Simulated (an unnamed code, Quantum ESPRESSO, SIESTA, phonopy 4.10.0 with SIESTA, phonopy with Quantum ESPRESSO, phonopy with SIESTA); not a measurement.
# LiBe (Pm-3m): bases and programs for finite displacements, part 2 of 2

Aim: the phonons of LiBe (Pm-3m) from the forces of several programs and bases.

Quantum ESPRESSO 7.5; DFT LDA, plane waves, GBRV ultrasoft pseudopotentials (first level; the others are named where they enter).

So far, highest frequency (cm⁻¹): step 5 (force constants by phonopy, Quantum ESPRESSO LDA (own cell)) 578; step 7 (from forces to phonons, SIESTA LDA DZ) 874.

## Step 8: The two compared: Quantum ESPRESSO LDA GBRV ultrasoft 45 (own cell) and SIESTA LDA DZ

Modes are matched by rank at each shared wavevector, so modes of unlike symmetry can be paired where their order differs.

Worked out from the results:

* root-mean-square difference: 210.1 cm⁻¹
* largest difference: 320.2 cm⁻¹
* root-mean-square difference on the path: 193.4 cm⁻¹
* largest difference on the path: 327.3 cm⁻¹

The 12 of 21 modes that differ most. Frequencies side by side:

```csv
q (reciprocal lattice),mode,Quantum ESPRESSO LDA GBRV ultrasoft 45 (own cell) (cm⁻¹),SIESTA LDA DZ (cm⁻¹)
-0.5 0 0,1,126.7,424.4
-0.5 0 0,3,405.6,538.8
-0.5 0 0,5,442.6,673.6
-0.5 0 0,6,455.8,740.8
-0.5 -0.5 0,1,-104.8,122.3
-0.5 -0.5 0,2,-104.8,122.3
-0.5 -0.5 0,4,443.3,632.2
-0.5 -0.5 0,5,553.4,873.6
-0.5 -0.5 0,6,553.4,873.6
-0.5 -0.5 -0.5,1,284.7,576.5
-0.5 -0.5 -0.5,2,284.7,576.5
-0.5 -0.5 -0.5,3,284.7,576.5
```

Lines: Quantum ESPRESSO LDA GBRV ultrasoft 45 (own cell). Phonon branches along the path, in cm⁻¹:

```csv
point,branch 1,branch 2,branch 3,branch 4,branch 5,branch 6
Γ,0,0,0,578,578,578
X,127,406,406,443,443,456
M,-105,-105,411,443,553,553
Γ,0,0,0,578,578,578
R,285,285,285,516,516,516
X,127,406,406,443,443,456
R,285,285,285,516,516,516
M,-105,-105,411,443,553,553
```

The same for SIESTA LDA DZ:

```csv
point,branch 1,branch 2,branch 3,branch 4,branch 5,branch 6
Γ,0,0,0,686,686,686
X,424,424,539,539,674,741
M,122,122,384,632,874,874
Γ,0,0,0,686,686,686
R,576,576,576,634,634,634
X,424,424,539,539,674,741
R,576,576,576,634,634,634
M,122,122,384,632,874,874
```

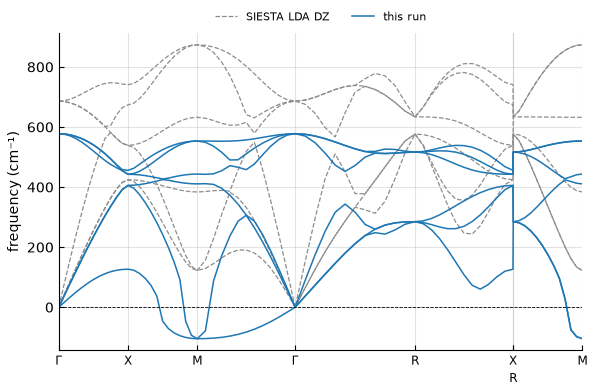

Phonon branches along the path; dashed: SIESTA LDA DZ.

Differences on the mesh leave out the acoustic modes at Γ and count each listed wavevector once.

The largest difference on the solved modes is 320.2 cm⁻¹, 55 % of the first level's highest frequency, between 553 and 874 cm⁻¹ as paired by rank.

## Step 9: Displaced cells, SIESTA LDA TZP

Strictly confined atomic orbitals (TZP) keep the basis small; forces then carry an error of the basis and a ripple from the real-space grid.

This step: DFT LDA, numerical atomic orbitals (TZP), PseudoDojo norm-conserving pseudopotentials converted to PSML (SIESTA 5.4.2).

Contents of forces.py:

```python
import os
import numpy as np
from ase.io import read, write
from ase.units import Rydberg
from ase.calculators.siesta import Siesta
from ase.calculators.siesta.parameters import Species
from glob import glob

def calculator(label):
    return Siesta(label='siesta', directory=label, command='mpirun -n 4 siesta < PREFIX.fdf > PREFIX.out', xc='PW92', basis_set='TZP',
                  energy_shift=0.002 * Rydberg, mesh_cutoff=800 * Rydberg, spin='non-polarized', pseudo_path=os.path.abspath('pseudo'), symlink_pseudos=True,
                  species=[Species(symbol=e, basis_set='TZP', pseudopotential=e + '.psml') for e in ['Li', 'Be']],
                  fdf_arguments={'kgrid.MonkhorstPack': ['7 0 0 0.0', '0 7 0 0.0', '0 0 7 0.0'], 'SCF.DM.Tolerance': 1e-6, 'MaxSCFIterations': 200, 'SCF.MustConverge': True,
                                 'ElectronicTemperature': '0.1 eV', 'SCF.Mixer.Weight': 0.2, 'SCF.Mixer.History': 8, 'Diag.ParallelOverK': True, 'PAO.Polarization.NonPerturbative': True,
                                 'Grid.CellSampling': ['0.5 0.5 0.0', '0.5 0.0 0.5', '0.0 0.5 0.5']})

forces = []
for name in sorted(glob('POSCAR-*')):
    atoms = read(name, format='vasp')
    atoms.calc = calculator(name.replace('POSCAR', 'disp'))
    forces.append(atoms.get_forces())
    print(name, 'energy', round(atoms.get_potential_energy(), 6), 'eV  largest force', round(float(abs(forces[-1]).max()), 5), 'eV/A', flush=True)
np.save('forces.npy', np.array(forces))
```

Contents of POSCAR:

```
Li Be
 1.0000000000000000
     2.7606107000000000    0.0000000000000000    0.0000000000000000
     0.0000000000000000    2.7606107000000000    0.0000000000000000
     0.0000000000000000    0.0000000000000000    2.7606107000000000
 Li  Be 
   1   1
Direct
  0.0000000000000000  0.0000000000000000  0.0000000000000000
  0.5000000000000000  0.5000000000000000  0.5000000000000000
```

Contents of displace.py:

```python
import phonopy
from phonopy.interface.calculator import read_crystal_structure, write_supercells_with_displacements

cell, info = read_crystal_structure('POSCAR', interface_mode='vasp')
ph = phonopy.Phonopy(cell, supercell_matrix=[2, 2, 2], primitive_matrix='P')
ph.generate_displacements(distance=0.01)
write_supercells_with_displacements('vasp', ph.supercell, ph.supercells_with_displacements)
ph.save('phonopy_disp.yaml')
print(len(ph.supercells_with_displacements), 'displaced supercells of', len(ph.supercell), 'atoms')
```

On the command line:

```console
$ python displace.py
$ python forces.py
```

Output:

```text
POSCAR-001 energy -4550.156074 eV  largest force 0.05799 eV/A
POSCAR-002 energy -4550.15617 eV  largest force 0.03813 eV/A
```

Numbers from this step:

```yaml
net_force_left_over_by_displaced_cell: 6.00e-5, 1.30e-4 eV/Å
```

The largest force components lie between 0.038 and 0.058 eV/Å.

## Step 10: From forces to phonons, SIESTA LDA TZP

Contents of phonons.py:

```python
import numpy as np
import phonopy

ph = phonopy.load('phonopy_disp.yaml', produce_fc=False, is_nac=False)
f = np.load('forces.npy')
ph.forces = f - f.mean(axis=1, keepdims=True)
ph.produce_force_constants()
ph.symmetrize_force_constants()
ph.run_mesh([2, 2, 2], is_gamma_center=True)
for q, w, x in zip(ph.mesh.qpoints, ph.mesh.weights, ph.mesh.frequencies):
    print('q', np.round(q, 4), 'weight', w, 'THz', np.round(x, 3))
ph.run_mesh([15, 15, 15], is_gamma_center=True)
ph.run_thermal_properties(temperatures=[100, 300], cutoff_frequency=0.05)
for t, F, S, C in zip(*ph.thermal_properties.thermal_properties):
    print(f'T {t:.0f} K  F {F:.3f} kJ/mol  S {S:.3f} J/K/mol  Cv {C:.3f} J/K/mol')
```

On the command line:

```console
$ python phonons.py
```

Output:

```text
q [0. 0. 0.] weight 1 THz [-0.     0.     0.    17.979 17.979 17.979]
q [-0.5  0.   0. ] weight 3 THz [-0.779 12.331 12.331 13.755 13.755 14.129]
q [-0.5 -0.5  0. ] weight 3 THz [-3.248 -3.248 12.63  12.998 17.364 17.364]
q [-0.5 -0.5 -0.5] weight 1 THz [ 9.572  9.572  9.572 15.929 15.929 15.929]
T 100 K  F 13.153 kJ/mol  S 4.314 J/K/mol  Cv 8.014 J/K/mol
T 300 K  F 10.204 kJ/mol  S 25.876 J/K/mol  Cv 32.178 J/K/mol
```

Worked out from the results:

* share of modes beyond 3i cm⁻¹ on the dense interpolated mesh: 0.0989
* lowest frequency on the path: -120.5 cm⁻¹
* highest optical zone-centre mode (no LO-TO term): 599.7 cm⁻¹
* lowest optical zone-centre mode: 599.7 cm⁻¹
* lowest mode on the q mesh (acoustic ones at the zone centre apart): -108.4 cm⁻¹

No LO-TO term; unit eigenvectors of the mass-weighted matrix. The modes at Γ (shares of kinetic energy by element, %):

```csv
mode,frequency (cm⁻¹),symmetry,Li %,Be %
1,0.0,T1u,44,56
2,0.0,T1u,44,56
3,0.0,T1u,44,56
4,599.7,T1u,56,44
5,599.7,T1u,56,44
6,599.7,T1u,56,44
```

Frequencies (cm⁻¹) at each irreducible wavevector; negative means imaginary. Frequencies by wavevector:

```csv
q (fractions),star,mode 1,mode 2,mode 3,mode 4,mode 5,mode 6
0 0 0,1,0,0,0,599.7,599.7,599.7
-0.5 0 0,3,-25.97,411.3,411.3,458.8,458.8,471.3
-0.5 -0.5 0,3,-108.4,-108.4,421.3,433.6,579.2,579.2
-0.5 -0.5 -0.5,1,319.3,319.3,319.3,531.3,531.3,531.3
```

The thermal lines of the log leave the imaginary modes out and are not taken as results.

The highest mode goes from 578 cm⁻¹ in the first level to 600 cm⁻¹ in the same cell.

## Step 11: The two compared: Quantum ESPRESSO LDA GBRV ultrasoft 45 (own cell) and SIESTA LDA TZP

Modes are paired by rank here, not by symmetry.

Numbers from this step:

| Property | Result |
| --- | --- |
| root-mean-square difference | 38.67 cm⁻¹ |
| largest difference | 152.6 cm⁻¹ |
| root-mean-square difference on the path | 31.9 cm⁻¹ |
| largest difference on the path | 164.4 cm⁻¹ |

The 12 of 21 modes that differ most. Frequencies side by side:

```csv
q (reciprocal lattice),mode,Quantum ESPRESSO LDA GBRV ultrasoft 45 (own cell) (cm⁻¹),SIESTA LDA TZP (cm⁻¹)
0 0 0,4,577.7,599.7
0 0 0,5,577.7,599.7
0 0 0,6,577.7,599.7
-0.5 0 0,1,126.7,-25.97
-0.5 0 0,4,442.6,458.8
-0.5 0 0,5,442.6,458.8
-0.5 0 0,6,455.8,471.3
-0.5 -0.5 0,5,553.4,579.2
-0.5 -0.5 0,6,553.4,579.2
-0.5 -0.5 -0.5,1,284.7,319.3
-0.5 -0.5 -0.5,2,284.7,319.3
-0.5 -0.5 -0.5,3,284.7,319.3
```

Lines: Quantum ESPRESSO LDA GBRV ultrasoft 45 (own cell). The phonon branches at the labelled points (cm⁻¹):

```csv
point,branch 1,branch 2,branch 3,branch 4,branch 5,branch 6
Γ,0,0,0,578,578,578
X,127,406,406,443,443,456
M,-105,-105,411,443,553,553
Γ,0,0,0,578,578,578
R,285,285,285,516,516,516
X,127,406,406,443,443,456
R,285,285,285,516,516,516
M,-105,-105,411,443,553,553
```

The same for SIESTA LDA TZP:

```csv
point,branch 1,branch 2,branch 3,branch 4,branch 5,branch 6
Γ,0,0,0,600,600,600
X,-26,411,411,459,459,471
M,-108,-108,421,434,579,579
Γ,0,0,0,600,600,600
R,319,319,319,531,531,531
X,-26,411,411,459,459,471
R,319,319,319,531,531,531
M,-108,-108,421,434,579,579
```

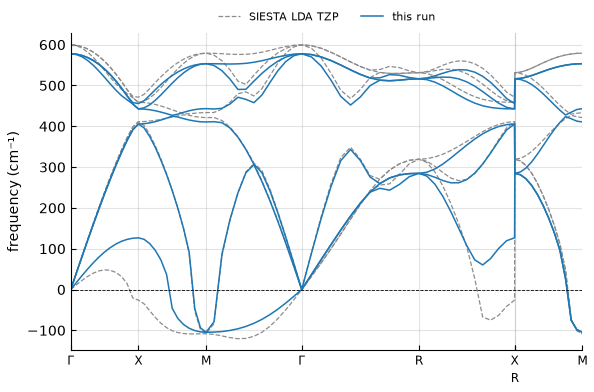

Phonon branches along the path; dashed: SIESTA LDA TZP.

Differences on the mesh leave out the acoustic modes at Γ and count each listed wavevector once.

The largest difference on the solved modes is 152.6 cm⁻¹, 26 % of the first level's highest frequency, between 127 and 26i cm⁻¹ as paired by rank.

## Step 12: The ladder

Results are set side by side.

No LO-TO term in any row. Ladder, by row:

```csv
level,volume (Å³/atom),highest (cm⁻¹),mean of the real modes (cm⁻¹),"deepest imaginary point, path included (cm⁻¹; 0: none)",zero-point energy (eV/cell),supercell
Quantum ESPRESSO LDA GBRV ultrasoft 45 (own cell),10.52,577.7,381.7,-104.8,–,2x2x2
SIESTA LDA DZ,10.52,873.6,534.3,0,0.1987,2x2x2
SIESTA LDA TZP,10.52,599.7,411.5,-120.5,–,2x2x2
```

The highest mode spans 577.7 to 873.6 cm⁻¹ over the rows.

## Step 13: Results

```json
{"space group after relaxation": "Pm-3m", "highest optical zone-centre mode (no LO-TO term) (first level)": "577.7 cm⁻¹", "lowest mode on the q mesh (acoustic ones at the zone centre apart) (first level)": "-104.8 cm⁻¹", "highest frequency, Quantum ESPRESSO LDA GBRV ultrasoft 45 (own cell)": "577.7 cm⁻¹", "highest frequency, SIESTA LDA DZ": "873.6 cm⁻¹", "highest frequency, SIESTA LDA TZP": "599.7 cm⁻¹"}
```

**Reading.** In the first level's cell, SIESTA LDA TZP misses Quantum ESPRESSO LDA GBRV ultrasoft 45 by 6.7 %, and SIESTA LDA DZ, the farthest of those kept, misses it by 36 % of its highest frequency (root mean square). With Quantum ESPRESSO LDA, LiBe is unstable, with a mode at 105i cm⁻¹, and its spectrum reaches 578 cm⁻¹. SIESTA LDA DZ and SIESTA LDA TZP stand 36 % apart by the same measure. Imaginary modes count as negative numbers here; near zero a small change of the force constants moves a frequency far, so these shares overstate differences in soft modes and another measure could rank the levels otherwise. The levels ran on unlike k meshes (6×6×6 and 7×7×7), which enters the differences in a metal. Where modes are paired by rank, a crossing of modes can hide larger changes than these shares show. Run on this crystal but set aside and not shown: SIESTA LDA DZ (a grid too coarse for forces; it missed the first level by 139 % in the root mean square). These are harmonic frequencies at zero temperature: anharmonic shifts and linewidths and thermal expansion are left out. In a metal the frequencies hang on the k mesh and the smearing, most of all near Kohn anomalies. The runs are without spin polarisation, although the cell has an odd electron count or an open d or f shell, so a magnetic state was not tested. The unnamed code's run uses PAW files made for PBE under another functional. The q mesh stands for a supercell only 5.5 Å across, so branches between the solved wavevectors are rough. The structure comes from a database and need not be the phase that is stable at ambient conditions. The electrons are smeared by 0.1 eV in the forces, which acts like an electron temperature; in a metal or semimetal, modes can move by several per cent with it and with the k mesh.

[Host names and launcher messages were left out of these logs when they were recorded.]

[Logs are printed without paths, hosts, clocks, repeated set-up lines and the standing remarks that a program may print on its own settings, such as how far it seeks lower states.]

[Hosts, paths, dates, database ids (printed as entryN), source tags and the programs' standing remarks are cut or masked in the printed files.]
